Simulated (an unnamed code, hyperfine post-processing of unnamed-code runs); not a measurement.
# Na3MnF6: isotropic lines and sites in a paramagnetic 23Na spectrum

Calculated values: DFT, PBEsol+U, plane-wave PAW, default files (PAW set soft_2), collinear spin, scalar-relativistic (unnamed code), contact and point-dipole shifts scaled to 320 K with Θ = 0 K (a pure Curie law); spin-only moments, above the ordering temperature.

```cif
data_structure
_symmetry_space_group_name_H-M 'P 1'
_symmetry_Int_Tables_number 1
_cell_length_a 5.4709
_cell_length_b 5.6830
_cell_length_c 9.6702
_cell_angle_alpha 90.000
_cell_angle_beta 123.412
_cell_angle_gamma 90.000
_cell_volume 250.97
loop_
_atom_site_label
_atom_site_type_symbol
_atom_site_fract_x
_atom_site_fract_y
_atom_site_fract_z
_atom_site_occupancy
Mn1 Mn 0.00000 0.00000 0.00000 1
Mn2 Mn 0.00000 0.50000 0.50000 1
Na3 Na 0.75913 0.05718 0.25035 1
Na4 Na 0.24087 0.55718 0.24965 1
Na5 Na 0.24087 0.94282 0.74965 1
Na6 Na 0.75913 0.44282 0.75035 1
Na7 Na 0.50000 0.00000 0.50000 1
Na8 Na 0.50000 0.50000 0.00000 1
F9 F 0.09327 0.72233 0.93089 1
F10 F 0.90673 0.22233 0.56911 1
F11 F 0.90673 0.27767 0.06911 1
F12 F 0.09327 0.77767 0.43089 1
F13 F 0.77809 0.82839 0.05728 1
F14 F 0.22191 0.32839 0.44272 1
F15 F 0.22191 0.17161 0.94272 1
F16 F 0.77809 0.67161 0.55728 1
F17 F 0.36139 0.93605 0.23922 1
F18 F 0.63861 0.43605 0.26078 1
F19 F 0.63861 0.06395 0.76078 1
F20 F 0.36139 0.56395 0.73922 1
```

23Na MAS at 9.4 T (105.9 MHz), 40 kHz, 320 K; contact and dipolar shift alone, no orbital or quadrupolar part; lines under 1.5 % of the strongest are left out. NMR lines, with heights relative to the strongest:

```
position (ppm)  intensity
        -115.7        1.5
         261.9         11
         639.6        100
        1017.2         10
        1229.0         62
        1394.8        1.9
```

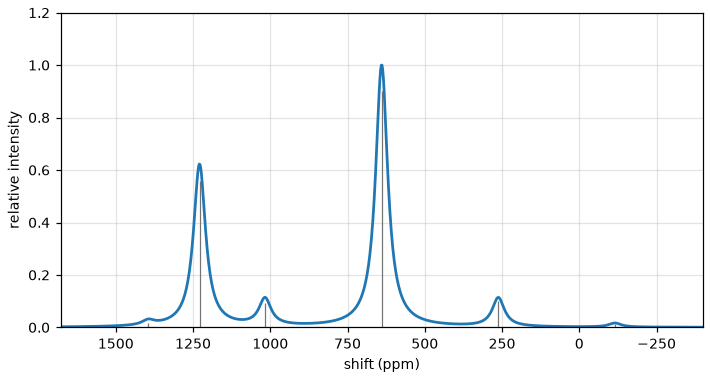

The NMR spectrum, broadened with Lorentzians of width 47 ppm; bars mark the lines.

Q: Find the isotropic shifts among the lines and assign them to the Na sites.

Sidebands are spaced by 378 ppm (the spinning rate over the resonance of 105.9 MHz). An isotropic line need not be the tallest: it is the area-weighted centre of its own family of sidebands, and the one that stays put when the rate is changed. Isotropic shifts: 640 ppm for atom 3 and the 3 atoms equivalent to it (4 Mn through links of 82 to 89° (2), 92 to 95° (3), 106 to 108° (2) and 126° (1)), reduced anisotropy 413 ppm; 1229 ppm for atom 7 and the 1 atom equivalent to it (6 Mn through links of 139 to 145° (6)), reduced anisotropy 74 ppm. The families' total areas stand as 2:1, which settles the match.

Measured cost: 42 s on 4 threads of Arm Neoverse V1, shared host (unnamed code, SCF and fields at the nuclei, PBEsol+U, spin-polarised, Na3MnF6, 20 atoms, k-mesh 5×4×3, cutoff 420 eV).

[Logs are printed without paths, hosts, clocks, repeated set-up lines and the standing remarks that a program may print on its own settings, such as how far it seeks lower states.]

[Hosts, paths, dates, database ids (printed as entryN), source tags and the programs' standing remarks are cut or masked in the printed files.]
